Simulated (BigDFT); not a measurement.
System: Sb.

Input file:

```
dft:
  hgrids: [0.42582, 0.42582, 0.5435]
  rmult: [10.0, 8.0]
  ixc: PBE
  gnrm_cv: 3.e-05
  ncong: 1
  idsx: 6
  itermax: 4
  nrepmax: 1
  output_denspot: 22
kpt:
  method: mpgrid
  ngkpt: [5, 5, 3]
mix:
  iscf: 17
  itrpmax: 70
  rpnrm_cv: 3.e-09
  norbsempty: 5
  tel: 0.00183747
  occopt: 2
  alphamix: 0.5
  alphadiis: 1.0
ig_occupation:
  Sb: {5d: 0.0, 5p: 3.0, 5s: 2.0}
posinp:
  units: atomic
  cell: [5.958458348, 5.958458348, 10.8646203]
  positions:
  - {Sb: [0.0, 0.0, 0.0]}
  - {Sb: [2.979229174, 2.979229174, 5.432310152]}
```

Launched as:

```sh
OMP_NUM_THREADS=1 bigdft
```

Below, planes, directions and counts refer to the conventional cell (a = 3.15 Å, b = 3.15 Å, c = 5.75 Å, α = 90.00°, β = 90.00°, γ = 90.00°).

Space group I4/mmm; a structure from a database of computed crystals, not necessarily the ambient phase; changed on purpose from its base cell (strain z = 1.06).

Level of theory: BigDFT, Kohn-Sham DFT of a periodic cell, PBE, GTH-PBE.

**Predict the valence pseudo-density between the atoms.**

Sb–Sb (3.15 Å): ρ at the midpoint is about 0.22 e/Å³.

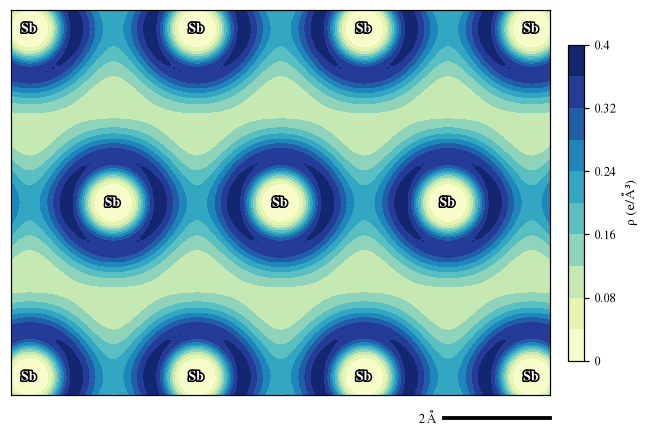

Computed valence pseudo-density on the (011̄) plane of the conventional cell. 

The density is the valence pseudo-density of a pseudopotential calculation; it isn't the true density close to the nuclei.

Cost: the PBE single point behind this took 96 s (wall time) on one thread of Intel Xeon Platinum 8581C (Emerald Rapids). The host was shared, so the time is rough.
